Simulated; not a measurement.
# MoHO+ (nonet): inputs that go wrong

2 inputs are run for MoHO+ (nonet) as typed; the log has to tell whether the result can be used and what must change.

Program: an electronic-structure code, Gaussian basis. Level of theory: the settings change from run to run. These are calculated values, not measurements.

26 further runs of the same task are left out: 9 for a known fault of the program, 8 that didn't finish, 9 set aside as unsound or not needed.

**1. The geometry**

The geometry is a PBE0/def2-TZVP stationary point (not a proven minimum) of the parent state, kept for this charge and spin. No spin-orbit coupling is included. Elements past krypton take def2 core potentials.

3 atoms, charge 1, spin multiplicity 9.

Atoms are counted from 1 here; the program's logs count them from 0.

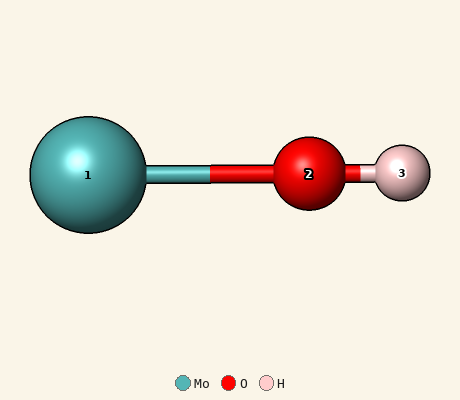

The structure; molybdenum teal, oxygen red, hydrogen pink; atoms are numbered from 1 in the order of the file.

**2. Attempt 1**

Contents of in.yaml:

```yaml
crystal:
  periodic: [false, false, false]
  atoms:
    - {symbol: Mo, position_ang: [0.000000, 0.000000, 1.877700]}
    - {symbol: O, position_ang: [0.000000, 0.000000, -0.450800]}
    - {symbol: H, position_ang: [0.000000, 0.000000, -1.426900]}
basis:
  gaussian: {orbitals: def2-SVP}
total_charge: 1
magnetization: {spin_polarized: false, initial_magnetization: 8}
hamiltonian: {xc: r2scan}
correlation: {method: sc_nevpt2, electrons: all, active_space: {window: {electrons: 10, orbitals: 10}}}
```

On the command line:

```sh
$ dft run in.yaml --threads 1 --pin off --events-out ev --progress --plain --max-ram 2393MiB
```

Log:

```text
Error: invalid value for `correlation.active_space`: it starts from restricted Hartree–Fock orbitals; set hamiltonian.xc: hf without magnetization.spin_polarized
```

Run time: 0.03 s. Hardware: 1 thread of Arm Neoverse V2, shared host.

**Diagnosis.** The run was refused. An active space is asked on a functional's orbitals. Cure: start from Hartree-Fock.

**3. Attempt 2**

Contents of in.yaml:

```yaml
crystal:
  periodic: [false, false, false]
  atoms:
    - {symbol: Mo, position_ang: [0.000000, 0.000000, 1.877700]}
    - {symbol: O, position_ang: [0.000000, 0.000000, -0.450800]}
    - {symbol: H, position_ang: [0.000000, 0.000000, -1.426900]}
basis:
  gaussian: {orbitals: def2-SVP}
total_charge: 1
magnetization: {spin_polarized: false, initial_magnetization: 8}
correlation: {active_space: {ras: {orbitals: [2, 8, 35], electrons: 13, max_holes: 2, max_particles: 2}, fixed_orbitals: true}}
accuracy: high
```

Launched as before.

Log:

```text
Functional definition: HF
  name "HF"
  cite "Fock, Z. Phys. 61, 126 (1930) doi:10.1007/BF01340294"
  parent pbe
  exchange = exact_x
  correlation = 0
948 factors; integrals over basis functions are off by at most 3.5e-9 eV
mean field evaluation 1: about -3872.9024 eV, gradient 2.3e1 eV
mean field evaluation 2: about -3872.9961 eV, gradient 2.3e1 eV
mean field evaluation 4: about -3874.3399 eV, gradient 9.3e0 eV
mean field evaluation 8: about -3874.8577 eV, gradient 9.1e-1 eV
mean field evaluation 16: about -3874.8805 eV, gradient 1.4e-8 eV
mean field -3874.88053462 eV, -142.3992331590 hartree, gradient 2.7e-8 eV, S^2 20.000000; 0 other end points of the search recorded, 0 dependent functions left out
reference -3874.88053462 eV, -142.3992331590 hartree; 15, 7 occupied and 35, 43 virtual orbitals, 948 factors
Error: 13 electrons in 45 orbitals form no window around the highest filled level of the reference
```

Wall time 0.66 s (1 thread of Arm Neoverse V2, shared host).

**Diagnosis.** The run stopped with an error. The electron count of the restricted space is wrong. To mend it, count the correlated electrons again.

**4. Summary**

| attempt | level | ended | cause | time |
| --- | --- | --- | --- | --- |
| 1 | NEVPT2(10,10)/def2-SVP | refused | an active space is asked on a functional's orbitals | 0.03 s |
| 2 | CISD/def2-SVP | stopped by an error | the electron count of the restricted space is wrong | 0.66 s |

1 refused, 1 stopped by an error.
